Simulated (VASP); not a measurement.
# Band structure of CdCu₂GeSe₄

CdCu₂GeSe₄ (space group I4̄2m, No. 121), a = 5.748 Å and c = 11.053 Å. The plot shows bands taken from an SCAN calculation by VASP (4 × 4 × 4 k-points). Dots are the computed points. Zero is the top of the valence band.

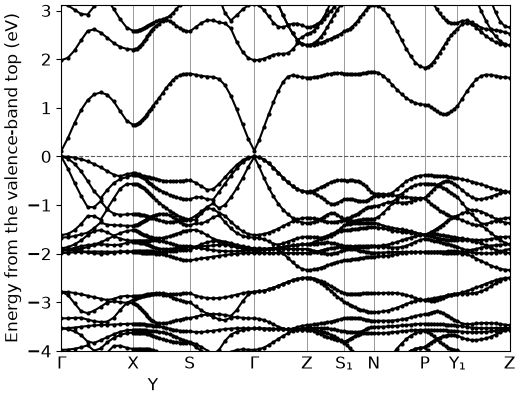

## Read from the plot

1. Where on the path is the highest filled state?
2. Where does the lowest empty state lie?
3. Is the gap on this path direct, and how large is it?

## Answers

1. At Γ.
2. At Γ.
3. Direct, 0.12 eV.

Spin–orbit coupling isn't included.

Cost of the run (VASP, SCF and bands, SCAN, CdCu2GeSe4, 8 atoms, k-mesh 4×4×4, cutoff 410 eV): 12 min of wall time on 8 MPI ranks of AMD EPYC 7R43 (Zen 3), shared host.
